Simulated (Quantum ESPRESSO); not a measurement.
# Band structure of BeS

BeS in the cubic space group F4̄3m, a = 4.850 Å. These bands were calculated in Quantum ESPRESSO with the PBEsol functional (a plane-wave cutoff of 544 eV and 10 × 10 × 10 k-points). Zero is the top of the valence band.

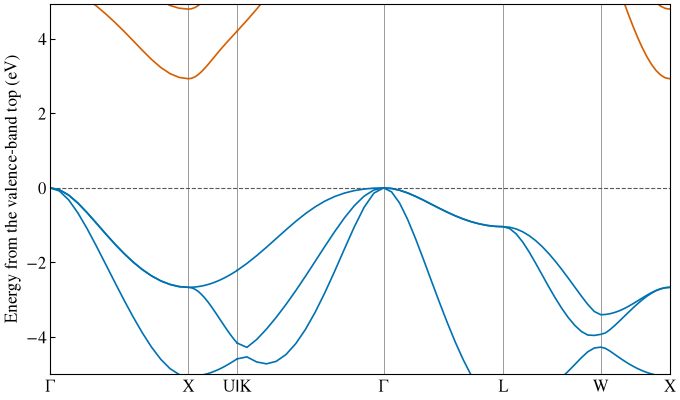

Along this path the valence-band top lies at Γ and the conduction-band bottom at X. That makes an indirect gap of 2.93 eV. Vertical transitions start at 5.54 eV, between Γ and K (about 7 % of the way from Γ). PBEsol as a rule gives too small a gap, so the measured one is probably larger.

Wall times in the study that this comes from, which may hold more runs than are used here (Quantum ESPRESSO's pw.x, PBEsol, BeS, 2 atoms, cutoff 544.2 eV), all on 4 MPI ranks of AMD EPYC 7B13 (Zen 3), shared host:

| run | k-mesh | wall time |
| --- | --- | --- |
| SCF | 10×10×10 | 3.4 s |
| bands at fixed density | – | 4.7 s |

Each time is that of one step. Some steps read the files of earlier runs, which need not all be listed here.

[This study's Quantum ESPRESSO runs used version 7.5.]
